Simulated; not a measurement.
# Zn_i in ZnS: formation energy and charge states

A Zn interstitial, placed in a void with 4 neighbours (Zn_i) in ZnS (F4̄3m), in a supercell of 54 atoms. The energies are r²SCAN results of an electronic-structure code. Formation energies are given under Zn-rich conditions. The solid line is the lowest formation energy, dotted lines continue each charge state, and the slope is the charge.

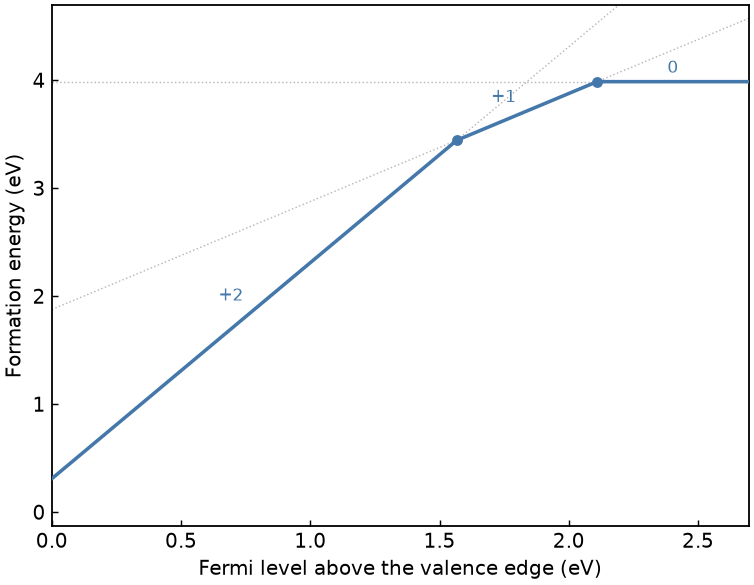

As the Fermi level rises through the gap, the lowest state goes +2 → +1 → 0. The transition levels are ε(+2/+1) = 1.57 eV and ε(+1/0) = 2.11 eV above the valence edge.

Charge states from +2 to −1 were run. In charge state −1 carriers would sit in a band of the host, so it is left out. Only this site was run; in some charge states another one may be lower. The corrections for finite cell size reach 1.20 eV. The gap is 2.70 eV in r²SCAN, as a rule still less than the measured one. Each limit is set by that element alone; where another compound of these elements is stable, the true range is narrower.

Unless a measurement is named, the values are calculated.

Wall times in the study that this comes from, which may hold more runs than are used here, on shared hosts:

| run | level | formula | atoms | charge | k-mesh | cutoff | hardware | runs | wall time |
| --- | --- | --- | --- | --- | --- | --- | --- | --- | --- |
| cell relaxation | r2SCAN | ZnS | 2 | 0 | 9×9×9 | 500 eV | 1 × NVIDIA GB200 (shared by up to 2 runs) with 32 threads of Arm Neoverse V2 | 1 | 3.3 s |
| SCF | r2SCAN | ZnS | 2 | 0 | 9×9×9 | 500 eV | 1 × NVIDIA GB200 (shared by up to 2 runs) with 32 threads of Arm Neoverse V2 | 1 | 1.8 s |
| SCF | r2SCAN | ZnS | 54 | 0 | 1×1×1 | 500 eV | 1 × NVIDIA GB200 (shared by up to 2 runs) with 32 threads of Arm Neoverse V2 | 2 | 3.6 to 3.7 s each |
| relaxation of atoms | r2SCAN, spin-polarised | Zn28S27 | 55 | -1 | 1×1×1 | 500 eV | 1 × NVIDIA GB200 (shared by up to 2 runs) with 32 threads of Arm Neoverse V2 | 1 | 14 s |
| relaxation of atoms | r2SCAN | Zn28S27 | 55 | 0 | 1×1×1 | 500 eV | 1 × NVIDIA GB200 (shared by up to 2 runs) with 32 threads of Arm Neoverse V2 | 1 | 11 s |
| relaxation of atoms | r2SCAN, spin-polarised | Zn28S27 | 55 | +1 | 1×1×1 | 500 eV | 1 × NVIDIA GB200 (shared by up to 2 runs) with 32 threads of Arm Neoverse V2 | 1 | 14 s |
| relaxation of atoms | r2SCAN | Zn28S27 | 55 | +2 | 1×1×1 | 500 eV | 1 × NVIDIA GB200 (shared by up to 2 runs) with 32 threads of Arm Neoverse V2 | 1 | 6.8 s |
| relaxation of atoms | r2SCAN | ZnS | 2 | 0 | 3×3×3 | 500 eV | 1 × NVIDIA GB200 (shared by up to 2 runs) with 32 threads of Arm Neoverse V2 | 1 | 2.5 s |
| SCF and fields at the nuclei, from a saved state | r2SCAN, spin-polarised | Zn28S27 | 55 | -1 | 2×2×2 | 500 eV | 1 × NVIDIA GB200 (shared by up to 2 runs) with 32 threads of Arm Neoverse V2 | 1 | 10 s |
| SCF, from a saved state | r2SCAN | Zn28S27 | 55 | 0 | 2×2×2 | 500 eV | 1 × NVIDIA GB200 (shared by up to 2 runs) with 32 threads of Arm Neoverse V2 | 1 | 4.2 s |
| SCF and fields at the nuclei, from a saved state | r2SCAN, spin-polarised | Zn28S27 | 55 | +1 | 2×2×2 | 500 eV | 1 × NVIDIA GB200 (shared by up to 2 runs) with 32 threads of Arm Neoverse V2 | 1 | 9.5 s |
| SCF, from a saved state | r2SCAN | Zn28S27 | 55 | +2 | 2×2×2 | 500 eV | 1 × NVIDIA GB200 (shared by up to 2 runs) with 32 threads of Arm Neoverse V2 | 1 | 4.6 s |
| SCF and bands | r2SCAN | ZnS | 2 | 0 | 6×6×6 | 500 eV | 1 × NVIDIA GB200 (shared by up to 2 runs) with 32 threads of Arm Neoverse V2 | 1 | 2.4 s |
| place-levels (post-processing) | r2SCAN | Zn28S27 | 55 | 0 | – | – | 32 threads of Arm Neoverse V2 | 1 | 0.21 s |

Each time is that of one step. Some steps read the files of earlier runs, which need not all be listed here.
